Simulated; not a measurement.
**CHAlP (doublet): trial inputs and their diagnosis at a displaced geometry (v2)**

2 inputs are run for CHAlP (doublet) as typed; the log has to tell whether the result can be used and what must change.

Method: the settings change from run to run; program: unnamed code, Gaussian basis.

### Step 1. What is computed

The geometry is a PBE0/def2-TZVP stationary point (not a proven minimum) with its atoms shifted at random (size 0.100 Å).

4 atoms, charge 0, spin multiplicity 2.

Atoms are counted from 1 here; the program's logs count them from 0.

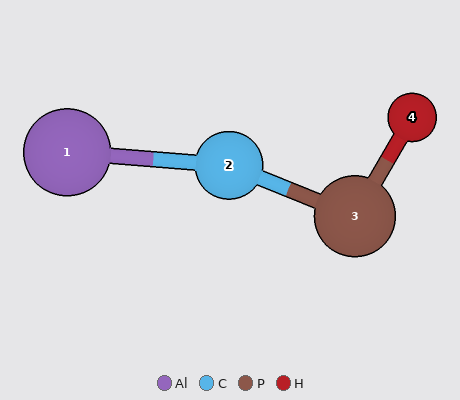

The geometry (aluminium purple, carbon blue, phosphorus brown, hydrogen red); atoms are numbered from 1 in the order of the file.

### Step 2. Attempt 1

in.yaml reads:

```yaml
crystal:
  periodic: [false, false, false]
  atoms:
    - {symbol: Al, position_ang: [0.066489, 0.007473, 1.942518]}
    - {symbol: C, position_ang: [-0.098385, 0.205471, -0.008327]}
    - {symbol: P, position_ang: [-0.021765, -0.124480, -1.620926]}
    - {symbol: H, position_ang: [0.061344, 1.176796, -2.089358]}
basis:
  gaussian: {orbitals: STO-3G}
magnetization: {spin_polarized: false, initial_magnetization: 1}
correlation: {active_space: {ras: {orbitals: [6, 1, 6], electrons: 10, max_holes: 2, max_particles: 2}, fixed_orbitals: true}}
scf: {lower_state_search: full}
```

Command:

```
$ dft run in.yaml --threads 1 --pin off --events-out ev --progress --plain --max-ram 2393MiB
```

The program printed:

```text
Functional definition: HF
  name "HF"
  cite "Fock, Z. Phys. 61, 126 (1930) doi:10.1007/BF01340294"
  parent pbe
  exchange = exact_x
  correlation = 0
267 factors; integrals over basis functions are off by at most 2.6e-5 eV
mean field evaluation 1: about -16699.7395 eV, gradient 1.2e1 eV
mean field evaluation 2: about -16699.7740 eV, gradient 1.2e1 eV
mean field evaluation 4: about -16700.8140 eV, gradient 2.4e0 eV
mean field evaluation 8: about -16700.8630 eV, gradient 1.1e-2 eV
mean field evaluation 16: about -16700.8172 eV, gradient 2.2e0 eV
mean field evaluation 32: about -16623.1871 eV, gradient 4.9e1 eV
mean field evaluation 64: about -16700.7695 eV, gradient 3.2e0 eV
mean field evaluation 96: about -16700.8630 eV, gradient 2.5e-5 eV
mean field -16700.86296241 eV, -613.7453936172 hartree, gradient 2.8e-6 eV, S^2 0.750000; 8 other end points of the search recorded, 0 dependent functions left out
reference -16700.86296241 eV, -613.7453936172 hartree; 18, 17 occupied and 6, 7 virtual orbitals, 267 factors
Error: 10 electrons in 13 orbitals form no window around the highest filled level of the reference
```

Run time: 0.21 s. Hardware: 1 thread of AMD EPYC 9R45, shared host.

**Diagnosis.** The run stopped with an error. The electron count of the restricted space is wrong. Cure: count the correlated electrons again.

### Step 3. Attempt 2

in.yaml reads:

```yaml
crystal:
  periodic: [false, false, false]
  atoms:
    - {symbol: Al, position_ang: [0.125644, 0.014122, 3.670776]}
    - {symbol: C, position_ang: [-0.185918, 0.388279, -0.015736]}
    - {symbol: P, position_ang: [-0.041129, -0.235230, -3.063064]}
    - {symbol: H, position_ang: [0.115922, 2.223791, -3.948260]}
basis:
  gaussian: {orbitals: cc-pVDZ}
magnetization: {spin_polarized: false, initial_magnetization: 1}
correlation: {active_space: {ras: {orbitals: [6, 1, 37], electrons: 13, max_holes: 2, max_particles: 2}, fixed_orbitals: true}}
scf: {lower_state_search: off}
```

Launched as before.

The program printed, shortened:

```text
Functional definition: HF
  name "HF"
  cite "Fock, Z. Phys. 61, 126 (1930) doi:10.1007/BF01340294"
  parent pbe
[...]
553 factors; integrals over basis functions are off by at most 5.9e-4 eV
[...]
mean field -16885.95687743 eV, -620.5474695330 hartree, gradient 2.9e-6 eV, S^2 0.750000; 0 other end points of the search recorded, 0 dependent functions left out
reference -16885.95687743 eV, -620.5474695330 hartree; 18, 17 occupied and 37, 38 virtual orbitals, 553 factors
state -16893.34259320 eV, -620.8188895811 hartree
Total energy: -16893.34259320 eV, -620.8188895811 hartree
Checks for a lower state left out: stability, starts, cluster_reference, orbital_swaps, neighbouring_geometries, increment
```

Wall time 7 s (1 thread of AMD EPYC 9R45, shared host).

**Diagnosis.** The run converged, which proves nothing about the input. The coordinates are scaled by the bohr-ångström factor. The shortest distance is 2.62 Å, against 1.39 Å in the geometry of step 1. Its energy belongs to another geometry. Fix: restore the coordinates in ångström.

### Step 4. Summary

```tsv
attempt	level	ended	cause	time
1	CISD/STO-3G	stopped by an error	the electron count of the restricted space is wrong	0.21 s
2	CISD/cc-pVDZ	converged	the coordinates are scaled by the bohr-ångström factor	7 s
```

1 stopped by an error, 1 converged. The input that converges on a wrong geometry or spin is the dangerous one: no error points at it, so geometry and ⟨S²⟩ have to be checked.
